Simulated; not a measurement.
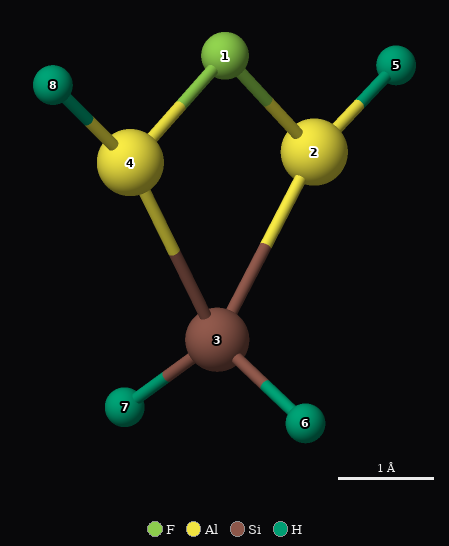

**Figure 1.** The structure as given in the input (ball-and-stick view, seen at a tilt; atoms are numbered from 1 in the order of the input). Sticks mark near contacts. Bond lengths as drawn: Al–F 1.84 Å, Al–H 1.56 Å, Al–Si 2.44 Å and H–Si 1.48 Å.

Single-point calculation, with input and output: Al₂SiH₄F (charge +1)

System: Al₂SiH₄F, charge +1.
Method: RKS PBE-D4/def2-TZVPP.

The geometry comes from this level: PBE0-D4/def2-TZVP.

## Input file
```yaml
crystal:
  periodic: [false, false, false]
  atoms:
    - {symbol: F, position_ang: [-0.307961, -0.145106, 1.567562]}
    - {symbol: Al, position_ang: [-0.002461, 0.768254, -0.004375]}
    - {symbol: Si, position_ang: [0.703620, -1.353202, -0.982736]}
    - {symbol: Al, position_ang: [0.111880, -1.922218, 1.315457]}
    - {symbol: H, position_ang: [-0.344981, 2.282225, 0.161967]}
    - {symbol: H, position_ang: [2.146415, -1.451154, -1.304037]}
    - {symbol: H, position_ang: [-0.202266, -1.899827, -2.019827]}
    - {symbol: H, position_ang: [-0.131511, -2.738580, 2.623859]}
basis:
  gaussian: {orbitals: def2-TZVPP}
total_charge: 1
hamiltonian: {xc: pbe, dispersion: d4}
```

Command:
```bash
dft run in.yaml --threads 2 --pin off --events-out ev --progress --plain --max-ram 4352MiB
```

## Log
```
Functional definition: PBE
  name "PBE"
  cite "Perdew, Burke & Ernzerhof, Phys. Rev. Lett. 77, 3865 (1996) doi:10.1103/PhysRevLett.77.3865"
  parent pbe
  parameter kappa = 0.804
  parameter beta = 0.06672455060314922
  exchange = pbe_x(kappa = kappa, mu = beta*pi^2/3)
  correlation = pbe_c(beta = beta)
1218 factors; their error is unknown
mean field evaluation 1: about -23825.5563 eV, gradient 8.0e1 eV
mean field evaluation 2: about -23742.8565 eV, gradient 2.2e2 eV
mean field evaluation 4: about -23834.8276 eV, gradient 1.8e1 eV
mean field evaluation 8: about -23835.8274 eV, gradient 2.5e-1 eV
mean field evaluation 16: about -23835.8041 eV, gradient 1.2e-4 eV
mean field -23835.80411407 eV, -875.9496447038 hartree, gradient 4.0e-5 eV, S^2 0.000000; 0 other end points of the search recorded, 0 dependent functions left out
reference -23835.80416631 eV, -875.9496466234 hartree; 26, 26 occupied and 187, 187 virtual orbitals, 1218 factors
Total energy: -23835.95867448 eV, -875.9553246941 hartree
```

## Results in brief

- outcome: converged
- total energy: −23835.9587 eV
- mean-field energy: −23835.8042 eV
- dispersion energy: −0.1545 eV
- SCF solution under orbital rotations: stable
- hardware: 2 threads of Intel Xeon, 15 GiB of memory available, shared host
- wall time: 1.7 s (CPU time 3.1 s)
- peak memory: 0.27 GiB
